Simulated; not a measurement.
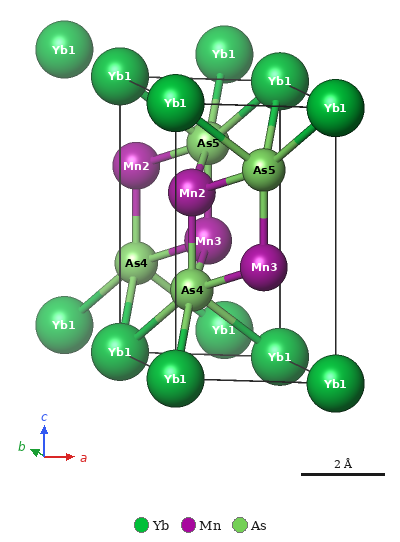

**Figure 1.** The input geometry (ball-and-stick view of the cell of the calculation, repeated 1 × 2 × 1, seen slightly off an axis; atoms are numbered from 1 in the order of the input). An atom can appear more than once, as a periodic image. Near neighbours in the periodic cell (some may lie outside the picture): Yb has 6 As at 2.90 Å; Mn has 4 As at 2.41 to 2.42 Å; As has 4 Mn at 2.41 to 2.42 Å and 3 Yb at 2.90 Å.

## Run report: YbMn2As2, single-point calculation

The run: single-point calculation of YbMn2As2 (P-3m1, 5 atoms in the cell). Method and program: DFT, PBE, plane waves, PAW, no spin polarisation.

The structure derives from an entry of the Crystallography Open Database. Figures and captions count atoms from 1; the log counts them from 0 in places.

**Input file**
```yaml
crystal:
  lattice:
    - [3.951800992, 0.0, 0.0]
    - [-1.975900496, 3.4223600497, 0.0]
    - [0.0, 0.0, 6.8086992676]
  atoms:
    - { symbol: Yb, position: [0.0, 0.0, 0.0] }
    - { symbol: Mn, position: [0.3333333333, 0.6666666667, 0.6166177666] }
    - { symbol: Mn, position: [0.6666666667, 0.3333333333, 0.3833822334] }
    - { symbol: As, position: [0.3333333333, 0.6666666667, 0.2631189001] }
    - { symbol: As, position: [0.6666666667, 0.3333333333, 0.7368810999] }
basis:
  ecutwfc: 420
kpoints:
  mp_grid: { grid: [9, 9, 6] }
hamiltonian:
  xc: pbe
scf:
  occupations: { method: gaussian, width: 0.05 }
  n_extra_bands: 16
output:
  forces: true
  eigenvalues: true
  stress: true
```

Hardware: 8 threads of Arm Neoverse V1, 24 GiB of memory available, shared host.

Launched with:
```bash
dft run input.yaml --threads 8 --pin off --max-ram 14336MiB --backend cpu --events-out ev --progress --plain --runs-dir out
```

**Output**
```
scf.n_extra_bands = 16 over 42 filled bands (N_el = 84.0): the run solves 58 bands
Engine: dft, aarch64-unknown-linux-gnu
Pseudopotentials: kind: paw
Pseudopotential: Yb, paw, valence charge 24, recommended cutoff 420 eV (normal), Yb.paw
Pseudopotential: Mn, paw, valence charge 15, recommended cutoff 420 eV (normal), Mn.paw
Pseudopotential: As, paw, valence charge 15, recommended cutoff 420 eV (normal), As.paw
Functional definition: PBE
  parameter kappa = 0.804
  parameter beta = 0.06672455060314922
  exchange = pbe_x(kappa = kappa, mu = beta*pi^2/3)
  correlation = pbe_c(beta = beta)
Crystal: 5 atoms, lattice volume = 92.084 Å³
Basis set: ecut = 420 eV, 1823 PW (Γ), exchange–correlation on 54×54×96 points (8 copies of the dense FFT grid, shifted against one another)
Bands: 58, of which v1, the nominal top of the filled ones, is band 42 counted from 1 (41 counted from 0)
Symmetry: 12 space group operations
Space group: P-3m1 (ITA 164), of the structure as read, at distance tolerance 4.5e-5 Å
k-points: 62 of 486
Non-local potential: Yb, projectors of the file, l = 0: 3, l = 1: 2, l = 2: 2, l = 3: 3
Non-local potential: Mn, projectors of the file, l = 0: 3, l = 1: 2, l = 2: 3, l = 3: 1
Non-local potential: As, projectors of the file, l = 0: 2, l = 1: 2, l = 2: 3, l = 3: 1
PAW form: soft (Blöchl's): semilocal exchange-correlation on the pseudo side does not see the compensation charge
PAW one-centre angular grid: Yb, 590 points (default); XC on 64 Gauss nodes
PAW one-centre angular grid: Mn, 590 points (default); XC on 64 Gauss nodes
PAW one-centre angular grid: As, 590 points (default); XC on 64 Gauss nodes
Initial density: superposition of atomic densities (neutral atoms: chi_scale 0, normalization atom), corrected by the library's trained network
Initial wavefunctions: pseudopotential atomic-orbital guess
Functional: x = pbe(κ = 0.804, μ = 0.2195149727645171), c = pbe(β = 0.06672455060314922)
SCF iter   1: F=—  HF=-31306.670469 eV  |F-HF|=—  |Δ(HF+E_count)|=         —  Δρ=1.09e-2  dr2=8.06e-2  ethr=1.77e-3  ⟨swp⟩=5.6  Hψ=14085  notcnv=0  defer=78
preconditioner: auto → Kerker (q_TF=auto, 2.687 Å⁻¹)  [metal: Δε(μ)=0.011 eV  Ē_g=9.972 eV  σ=0.050 eV  W_gap=0.12  n_scr=34 (ndim 8)  ℏωp=26.2 eV  f_vac=0.007  D(μ)=8.32/eV (n_scr^D=98)]
SCF iter   2: F=—  HF=-31306.660161 eV  |F-HF|=—  |Δ(HF+E_count)|=   1.03e-2  Δρ=3.24e-3  dr2=1.04e-2  ethr=9.60e-5  ⟨swp⟩=2.0  Hψ=6533  notcnv=0  defer=312
SCF iter   3: F=—  HF=-31306.659031 eV  |F-HF|=—  |Δ(HF+E_count)|=   1.13e-3  Δρ=1.12e-3  dr2=2.84e-3  ethr=1.24e-5  ⟨swp⟩=1.3  Hψ=3325  notcnv=0  defer=312
SCF iter   4: F=—  HF=-31306.658621 eV  |F-HF|=—  |Δ(HF+E_count)|=   4.11e-4  Δρ=4.93e-4  dr2=5.88e-4  ethr=3.38e-6  ⟨swp⟩=2.0  Hψ=4133  notcnv=0  defer=312
SCF iter   5: F=—  HF=-31306.658611 eV  |F-HF|=—  |Δ(HF+E_count)|=   1.01e-5  Δρ=2.87e-4  dr2=1.47e-4  ethr=7.00e-7  ⟨swp⟩=2.1  Hψ=5207  notcnv=0  defer=312
SCF iter   6: F=—  HF=-31306.658596 eV  |F-HF|=—  |Δ(HF+E_count)|=   1.45e-5  Δρ=8.30e-5  dr2=1.42e-5  ethr=1.75e-7  ⟨swp⟩=2.0  Hψ=3926  notcnv=0  defer=312
SCF iter   7: F=—  HF=-31306.658563 eV  |F-HF|=—  |Δ(HF+E_count)|=   3.31e-5  Δρ=5.52e-5  dr2=3.61e-6  ethr=1.69e-8  ⟨swp⟩=2.0  Hψ=5374  notcnv=0  defer=312
SCF iter   8: F=—  HF=-31306.658563 eV  |F-HF|=—  |Δ(HF+E_count)|=   2.59e-7  Δρ=2.10e-5  dr2=5.82e-7  ethr=4.29e-9  ⟨swp⟩=2.0  Hψ=5208  notcnv=0  defer=312
SCF iter   9: F=—  HF=-31306.658562 eV  |F-HF|=—  |Δ(HF+E_count)|=   3.57e-7  Δρ=1.14e-5  dr2=1.55e-7  ethr=6.93e-10  ⟨swp⟩=2.0  Hψ=5287  notcnv=0  defer=312
SCF iter  10: F=-31306.658562 eV  HF=-31306.658562 eV  |F-HF|=2.15e-9  |Δ(HF+E_count)|=   2.69e-8  Δρ=3.97e-6  dr2=1.97e-8  ethr=1.19e-10  ⟨swp⟩=10.8  Hψ=19942  notcnv=0
SCF 1 converged in 10 iterations: F = -31306.658562 eV  dr2 = 1.97e-8
  greatest PAW one-centre occupation: 1.000 electrons in one spin orbital (limit 2), on the Mn atom at site 2 (counted from 0), in its partial waves of l = 0
```

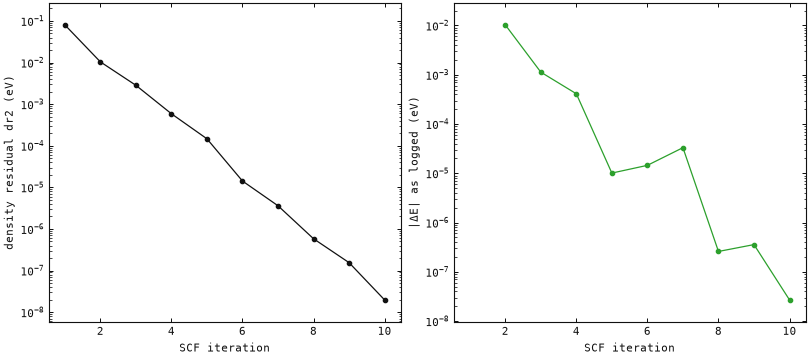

**Figure 2.** Convergence of the self-consistent field: density residual dr2 and size of the energy change against the SCF iteration. The residual falls at every step.

```
SCF converged after 10 iterations
Free energy (F): -31306.658562 eV
Harris-Foulkes:  -31306.658562 eV  (|F-HF|=2.15e-9)
Internal energy: -31306.647195 eV  (E = F + TS)
E sigma→0 (E₀):  -31306.652879 eV
Entropy (-TS):   -0.011367 eV (-2.273 meV/atom)
Fermi energy:    13.645119 eV
--- Per-component energies (eV) ---
  E_band       = -792.759196
  E_kinetic    = 1182.459860
  E_local      = -12871.474272  (includes V_loc(G=0)·N_el)
  E_nonlocal   = -316.624162
  E_hartree    = 5942.302113
  E_xc         = -552.855442
  E_vxc        = -658.166617  (∫ρ·V_xc dr)
  E_paw        = -13621.664912  (= ΣΔE_a)
  E_vpaw       = -13.563887  (= ΣTr[D̂ρ^β])
  E_aug_tail   = -0.000001  (compensation charges beyond the density's cutoff)
  E_ewald      = -11068.790380
  E_smearing   = -0.011367  (= −TS)
  E_closure    = 0.000000  (closes the sum)
  Σ components = -31306.658562   (vs F -31306.658562, Δ=0.00e0)
--- Forces (eV/Å), atoms counted from 1 ---
  atom   1  Yb     0.00000000     0.00000000     0.00000000
  atom   2  Mn     0.00000000    -0.00000000    -0.53402989
  atom   3  Mn    -0.00000000     0.00000000     0.53402989
  atom   4  As    -0.00000000    -0.00000000     0.89240362
  atom   5  As     0.00000000     0.00000000    -0.89240362
  max |Σ_I F_I| component: 1.11e-16 eV/Å
--- Stress (GPa, compression-positive) ---
       -5.462617       0.000000       0.000000
       -0.000000      -5.462617       0.000000
        0.000000       0.000000      -7.255771
  P = ⅓ Tr σ = -6.0603 GPa (-60.603 kbar)
--- Band table (eV; the first three rows and the last of 62) ---
  k-point 0: bands = ["-65.2526", "-65.2335", "-37.6629", "-34.0874", "-34.0874", "-34.0327", "-34.0327", "-33.9803", "-33.9298", "-21.7005", "-21.6986", "-21.6973", "-21.6973", "-21.6967", "-21.6967", "-21.6781", "-21.6781", "-21.6777", "-21.6777", "-10.0529", "-9.9379", "-9.9379", "1.3548", "2.6323", "8.2302", "10.6199", "10.6199", "10.6400", "10.7621", "10.7621", "12.4904", "12.4904", "13.1663", "13.2004", "13.2004", "13.2676", "13.2676", "13.3115", "13.3335", "13.6052", "13.8525", "13.8525", "15.0248", "15.0248", "15.7043", "16.1017", "16.5637", "16.5637", "16.6547", "17.1907", "17.1907", "18.3423", "18.7121", "18.7121", "20.9998", "20.9998", "22.4028", "22.9900"]
  k-point 1: bands = ["-65.2526", "-65.2335", "-37.6629", "-34.0874", "-34.0874", "-34.0327", "-34.0327", "-33.9803", "-33.9298", "-21.7005", "-21.6986", "-21.6973", "-21.6973", "-21.6968", "-21.6968", "-21.6781", "-21.6781", "-21.6777", "-21.6777", "-10.0531", "-9.9379", "-9.9379", "1.4236", "2.5252", "8.3736", "10.5339", "10.5358", "10.5358", "10.8507", "10.8507", "12.5199", "12.5199", "13.1627", "13.2221", "13.2221", "13.2763", "13.2763", "13.3126", "13.3335", "13.6154", "13.7985", "13.7985", "14.9893", "14.9893", "15.0679", "16.4122", "16.4122", "16.6743", "17.0313", "17.2931", "17.2931", "18.2163", "18.9253", "18.9253", "21.0267", "21.0267", "21.8898", "23.3785"]
  k-point 2: bands = ["-65.2526", "-65.2335", "-37.6629", "-34.0874", "-34.0874", "-34.0327", "-34.0327", "-33.9803", "-33.9298", "-21.7006", "-21.6985", "-21.6972", "-21.6972", "-21.6969", "-21.6969", "-21.6780", "-21.6780", "-21.6778", "-21.6778", "-10.0535", "-9.9379", "-9.9379", "1.6181", "2.2575", "8.7150", "10.2556", "10.4444", "10.4444", "10.9511", "10.9511", "12.5790", "12.5790", "13.1642", "13.2782", "13.2782", "13.3051", "13.3051", "13.3284", "13.3335", "13.6336", "13.6757", "13.6757", "14.5516", "14.8997", "14.8997", "16.2184", "16.2184", "16.9059", "17.4005", "17.4005", "17.8042", "18.2794", "19.4895", "19.4895", "20.8810", "20.8810", "21.0652", "23.0734"]
  k-point 61: bands = ["-65.2428", "-65.2428", "-37.6576", "-34.0985", "-34.0741", "-34.0741", "-34.0254", "-33.9429", "-33.9429", "-21.6995", "-21.6995", "-21.6976", "-21.6976", "-21.6976", "-21.6969", "-21.6780", "-21.6776", "-21.6774", "-21.6774", "-10.0574", "-10.0574", "-10.0031", "2.8415", "2.8415", "9.1754", "9.1754", "9.4411", "10.1179", "10.8649", "10.8649", "12.1531", "12.4324", "12.7615", "12.7615", "13.2370", "13.2519", "13.2519", "13.2746", "13.2746", "13.2953", "13.3250", "13.3299", "13.7330", "13.7330", "14.5246", "14.5246", "15.1525", "17.5250", "17.5250", "18.0311", "20.2635", "20.3480", "20.3480", "20.7910", "21.0171", "21.0171", "23.2017", "23.2017"]
```

**Key numbers**

| quantity | value |
| --- | --- |
| outcome | converged |
| space group (tolerance 0.01 Å) | P-3m1 (164) |
| electrons treated | 84 |
| free energy | −31306.6586 eV |
| Fermi energy | 13.645 eV |
| gap on the k-point mesh | none (metallic) |
| pressure | −6.06 GPa |
| largest force (length of the vector) | 0.892 eV/Å |
| wall time | 3.4 s (CPU time 25 s) |
| peak memory | 0.7 GiB |

**Remarks**

Settings chosen away from the usual ones: scf.n_extra_bands set to 16; magnetization removed. These settings are looser than, or depart from, a standard set-up, so the numbers are not reference values for this system. The run has no spin polarisation, so a magnetic state may lie lower.
